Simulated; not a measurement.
**ZrCoF6: single-point calculation (part 1 of 2)**

System: ZrCoF6 (8 atoms in the cell).
Method: DFT PBE+U, scalar-relativistic, plane waves, PAW, Ueff = 3.32 eV on Co d, spin-polarised.

The structure derives from an entry of the Crystallography Open Database. Figures and captions count atoms from 1; the log counts them from 0 in places.

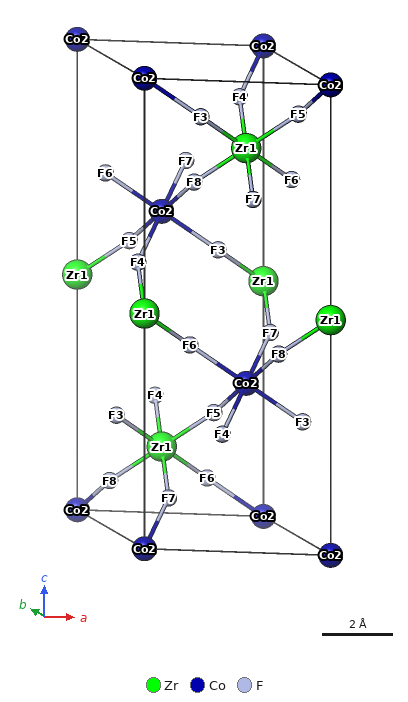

Figure 1. The structure (ball-and-stick view of the cell 3 times as large as that of the calculation, set on its symmetry axes, seen slightly off an axis; atoms are numbered from 1 in the order of the input). An atom can appear more than once, as a periodic image. Near neighbours in the periodic cell (some may lie outside the picture): Zr has 6 F at 2.01 Å; Co has 6 F at 2.02 Å; F has 1 Co at 2.02 Å and 1 Zr at 2.01 Å.

### Input
```yaml
crystal:
  lattice:
    - [-2.733, 4.7336948571, 0.0]
    - [-5.466, 0.0, 0.0]
    - [-2.733, 1.5778982857, 4.6606666667]
  atoms:
    - { symbol: Zr, position: [0.5, 0.5, 0.5] }
    - { symbol: Co, position: [0.0, 0.0, 0.0], spin: 3.0 }
    - { symbol: F, position: [0.249, 0.832, 0.252] }
    - { symbol: F, position: [0.667, 0.249, 0.252] }
    - { symbol: F, position: [0.832, 0.667, 0.252] }
    - { symbol: F, position: [0.751, 0.168, 0.748] }
    - { symbol: F, position: [0.333, 0.751, 0.748] }
    - { symbol: F, position: [0.168, 0.333, 0.748] }
magnetization:
  spin_polarized: true
basis:
  ecutwfc: 420
  fft_grid_basis: typed
kpoints:
  mp_grid: { grid: [6, 6, 6] }
hamiltonian:
  xc: pbe
  hubbard: { sites: [{ species: Co, l: d, u_eff: 3.32 }] }
  pseudopotentials: { kind: paw }
scf:
  occupations: { method: gaussian, width: 0.05 }
output:
  forces: true
  stress: true
  eigenvalues: true
  bader: true
  write_density: true
  volumetric_format: npy
  populations: true
  elf: true
```

Command:
```bash
dft run input.yaml --threads 2 --pin off --max-ram 4096MiB --backend cpu --events-out ev --progress --plain --runs-dir out
```

### The program's output
```
Zr: projections on atomic orbitals take those of the free atom [Ar 3d10] 4s2 4p6 4d2 5s2, of charge +0.00 (hamiltonian.pseudopotentials.projection_atoms); the dataset's partial waves leave at most 4.4e-6 of an orbital's norm unspanned inside its sphere
Co: projections on atomic orbitals take those of the free atom [Ne] 3s2 3p6 3d7 4s2, of charge +0.00 (hamiltonian.pseudopotentials.projection_atoms); the dataset's partial waves leave at most 1.4e-6 of an orbital's norm unspanned inside its sphere
F: projections on atomic orbitals take those of the free atom [He] 2s2 2p5, of charge +0.00 (hamiltonian.pseudopotentials.projection_atoms); the dataset's partial waves leave at most 1.6e-8 of an orbital's norm unspanned inside its sphere
Engine: dft, aarch64-unknown-linux-gnu
Pseudopotentials: kind: paw
Pseudopotential: Zr, paw, valence charge 12, recommended cutoff 420 eV (normal), Zr.paw
Pseudopotential: Co, paw, valence charge 17, recommended cutoff 420 eV (normal), Co.paw
Pseudopotential: F, paw, valence charge 7, recommended cutoff 420 eV (normal), F.paw
Functional definition: PBE
  parameter kappa = 0.804
  parameter beta = 0.06672455060314922
  exchange = pbe_x(kappa = kappa, mu = beta*pi^2/3)
  correlation = pbe_c(beta = beta)
Crystal: 8 atoms, lattice volume = 120.592 Å³
Basis set: ecut = 420 eV, 2355 PW (Γ), exchange–correlation on 80×80×80 points (8 copies of the dense FFT grid, shifted against one another)
Bands: 45, of which v1, the nominal top of the filled ones, is band 36 counted from 1 (35 counted from 0)
Symmetry: 6 space group operations
Space group: R-3 (ITA 148), of the structure as read, at distance tolerance 4.9e-5 Å
Magnetic group: BNS 148.17 (UNI 1247), of the structure as read, at distance tolerance 4.9e-5 Å
k-points: 40 of 216
Non-local potential: Zr, projectors of the file, l = 0: 3, l = 1: 2, l = 2: 2, l = 3: 2
Non-local potential: Co, projectors of the file, l = 0: 3, l = 1: 2, l = 2: 3, l = 3: 1
Non-local potential: F, projectors of the file, l = 0: 2, l = 1: 2, l = 2: 1
PAW form: soft (Blöchl's): semilocal exchange-correlation on the pseudo side does not see the compensation charge
PAW one-centre angular grid: Zr, 590 points (default); XC on 64 Gauss nodes
PAW one-centre angular grid: Co, 590 points (default); XC on 64 Gauss nodes
PAW one-centre angular grid: F, 110 points (default); XC on 64 Gauss nodes
Initial density: superposition of atomic densities (chi_scale 0.1, normalization cell, long waves kept (reshape's long-wave potential 0.01 eV rms))
Starting moments: Σ|m| = 3 μB on 1 of 8 sites
Initial wavefunctions: pseudopotential atomic-orbital guess
Functional: x = pbe(κ = 0.804, μ = 0.2195149727645171), c = pbe(β = 0.06672455060314922)
SCF iter   1: F=—  HF=-14186.461997 eV  |F-HF|=—  |Δ(HF+E_count)|=         —  Δρ=3.26e-1 (↑1.03e-1 ↓3.26e-1)  dr2=1.76e2  dr2_m=1.63e1  M=0.449 μB ∫|m|=0.503 μB  β_m=0.30  ethr=3.10e-3  ⟨swp⟩=6.5  Hψ=13973  notcnv=0  defer=1
preconditioner: auto → none  [metal: Δε(μ)=0.003 eV  Ē_g=15.508 eV  σ=0.050 eV  W_gap=0.03  n_scr=26 (ndim 8)  ℏωp=26.4 eV  f_vac=0.183  D(μ)=22.01/eV (n_scr^D=380)  sad-step TF]
SCF iter   2: F=—  HF=-14166.122307 eV  |F-HF|=—  |Δ(HF+E_count)|=    2.03e1  Δρ=7.96e-2 (↑3.72e-2 ↓7.96e-2)  dr2=4.35e0  dr2_m=1.57e0  M=3.000 μB ∫|m|=3.012 μB  β_m=1.00  ethr=3.10e-3  ⟨swp⟩=3.9  Hψ=9367  notcnv=0  defer=164
SCF iter   3: F=—  HF=-14164.583402 eV  |F-HF|=—  |Δ(HF+E_count)|=    1.54e0  Δρ=2.97e-2 (↑2.48e-2 ↓2.97e-2)  dr2=1.19e0  dr2_m=3.49e-2  M=3.000 μB ∫|m|=3.023 μB  β_m=1.00  ethr=3.10e-3  ⟨swp⟩=2.5  Hψ=7621  notcnv=0  defer=270
SCF iter   4: F=—  HF=-14165.084376 eV  |F-HF|=—  |Δ(HF+E_count)|=   5.01e-1  Δρ=2.64e-2 (↑6.75e-3 ↓2.64e-2)  dr2=2.13e-1  dr2_m=1.66e-1  M=3.000 μB ∫|m|=3.033 μB  β_m=0.30  ethr=1.67e-3  ⟨swp⟩=2.9  Hψ=7781  notcnv=0  defer=288
Mixer restart at iter 4: flushing history
spin-set hold released at iteration 4 (site moments contracting): the magnetisation degrees of freedom join the quasi-Newton model from the next iteration; the mixer history was flushed
SCF iter   5: F=—  HF=-14165.900603 eV  |F-HF|=—  |Δ(HF+E_count)|=   8.16e-1  Δρ=1.94e-2 (↑4.66e-3 ↓1.94e-2)  dr2=1.33e-1  dr2_m=8.96e-2  M=3.000 μB ∫|m|=3.036 μB  β_m=0.65  ethr=3.00e-4  ⟨swp⟩=2.1  Hψ=5367  notcnv=0  defer=289
SCF iter   6: F=—  HF=-14167.096190 eV  |F-HF|=—  |Δ(HF+E_count)|=    1.20e0  Δρ=1.43e-2 (↑1.33e-2 ↓1.43e-2)  dr2=5.33e-1  dr2_m=9.07e-3  M=3.000 μB ∫|m|=3.031 μB  β_m=0.53  ethr=1.87e-4  ⟨swp⟩=2.9  Hψ=8089  notcnv=0  defer=299
SCF iter   7: F=—  HF=-14166.933879 eV  |F-HF|=—  |Δ(HF+E_count)|=   1.62e-1  Δρ=5.37e-3 (↑1.06e-3 ↓5.37e-3)  dr2=1.38e-2  dr2_m=6.92e-3  M=3.000 μB ∫|m|=3.034 μB  β_m=0.66  ethr=1.87e-4  ⟨swp⟩=2.9  Hψ=7846  notcnv=0  defer=292
SCF iter   8: F=—  HF=-14166.938984 eV  |F-HF|=—  |Δ(HF+E_count)|=   5.10e-3  Δρ=2.71e-3 (↑8.37e-4 ↓2.71e-3)  dr2=5.97e-3  dr2_m=1.72e-3  M=3.000 μB ∫|m|=3.033 μB  β_m=0.74  ethr=1.94e-5  ⟨swp⟩=2.0  Hψ=5945  notcnv=0  defer=292
SCF iter   9: F=—  HF=-14166.948016 eV  |F-HF|=—  |Δ(HF+E_count)|=   9.03e-3  Δρ=1.25e-3 (↑6.14e-4 ↓1.25e-3)  dr2=2.03e-3  dr2_m=3.24e-4  M=3.000 μB ∫|m|=3.032 μB  β_m=0.66  ethr=8.41e-6  ⟨swp⟩=2.0  Hψ=6555  notcnv=0  defer=292
SCF iter  10: F=—  HF=-14166.949414 eV  |F-HF|=—  |Δ(HF+E_count)|=   1.40e-3  Δρ=6.35e-4 (↑2.07e-4 ↓6.35e-4)  dr2=2.43e-4  dr2_m=1.14e-4  M=3.000 μB ∫|m|=3.032 μB  β_m=0.83  ethr=2.86e-6  ⟨swp⟩=2.0  Hψ=5323  notcnv=0  defer=292
SCF iter  11: F=—  HF=-14166.950582 eV  |F-HF|=—  |Δ(HF+E_count)|=   1.17e-3  Δρ=2.13e-4 (↑5.06e-5 ↓2.13e-4)  dr2=1.89e-5  dr2_m=1.18e-5  M=3.000 μB ∫|m|=3.032 μB  β_m=0.81  ethr=3.42e-7  ⟨swp⟩=2.0  Hψ=6148  notcnv=0  defer=292
SCF iter  12: F=—  HF=-14166.950625 eV  |F-HF|=—  |Δ(HF+E_count)|=   4.26e-5  Δρ=2.98e-5 (↑2.86e-5 ↓2.98e-5)  dr2=1.43e-6  dr2_m=4.65e-7  M=3.000 μB ∫|m|=3.032 μB  β_m=0.79  ethr=2.66e-8  ⟨swp⟩=2.0  Hψ=6653  notcnv=0  defer=292
SCF iter  13: F=—  HF=-14166.950625 eV  |F-HF|=—  |Δ(HF+E_count)|=   7.83e-8  Δρ=1.28e-5 (↑9.26e-6 ↓1.28e-5)  dr2=2.22e-7  dr2_m=6.85e-8  M=3.000 μB ∫|m|=3.032 μB  β_m=0.85  ethr=2.02e-9  ⟨swp⟩=2.0  Hψ=6150  notcnv=0  defer=292
SCF iter  14: F=—  HF=-14166.950625 eV  |F-HF|=—  |Δ(HF+E_count)|=   3.71e-7  Δρ=9.65e-6 (↑3.65e-6 ↓9.65e-6)  dr2=5.20e-8  dr2_m=2.50e-8  M=3.000 μB ∫|m|=3.032 μB  β_m=0.92  ethr=1.41e-10  ⟨swp⟩=12.0  Hψ=17082  notcnv=0
SCF iter  15: F=—  HF=-14166.950626 eV  |F-HF|=—  |Δ(HF+E_count)|=   4.52e-7  Δρ=8.01e-6 (↑4.58e-6 ↓8.01e-6)  dr2=7.46e-8  dr2_m=1.25e-8  M=3.000 μB ∫|m|=3.032 μB  β_m=0.96  ethr=7.32e-11  ⟨swp⟩=4.5  Hψ=12155  notcnv=0
SCF iter  16: F=—  HF=-14166.950626 eV  |F-HF|=—  |Δ(HF+E_count)|=   4.37e-7  Δρ=1.08e-5 (↑7.81e-6 ↓1.08e-5)  dr2=2.63e-7  dr2_m=6.26e-9  M=3.000 μB ∫|m|=3.032 μB  β_m=0.80  ethr=7.32e-11  ⟨swp⟩=4.5  Hψ=13473  notcnv=0
SCF iter  17: F=-14166.950626 eV  HF=-14166.950626 eV  |F-HF|=9.76e-9  |Δ(HF+E_count)|=   3.48e-8  Δρ=3.05e-6 (↑3.05e-6 ↓1.74e-6)  dr2=1.18e-8  dr2_m=1.70e-9  M=3.000 μB ∫|m|=3.032 μB  ethr=7.32e-11  ⟨swp⟩=2.1  Hψ=12530  notcnv=0
SCF 1 converged in 17 iterations: F = -14166.950626 eV  dr2 = 1.18e-8
  greatest PAW one-centre occupation: 1.004 electrons in one spin orbital (limit 2), on the Co atom at site 1 (counted from 0), in its partial waves of l = 1
Symmetry: 2 space group operations
k-points: 112 of 216
Initial density: read from a saved state, or passed on in memory by an earlier SCF of this step, an earlier step, the calling program or the single point that the run made first
Starting moments: Σ|m| = 3 μB on 1 of 8 sites; this step starts from the density that it was given
Initial wavefunctions: those read from a saved state, or passed on in memory by an earlier step or the calling program
iter 1 solved again at ethr=1.67e-11 eV; its pass at ethr=1.41e-6 eV (dr2=1.18e-8 eV) is discarded
```

Timing: the run behind this (8 atoms in its input) needed 5.1 min (wall time) on 2 threads of Arm Neoverse N1, with a peak memory of 2.8 GiB. The host was shared, so the time is rough. The program was a development build.
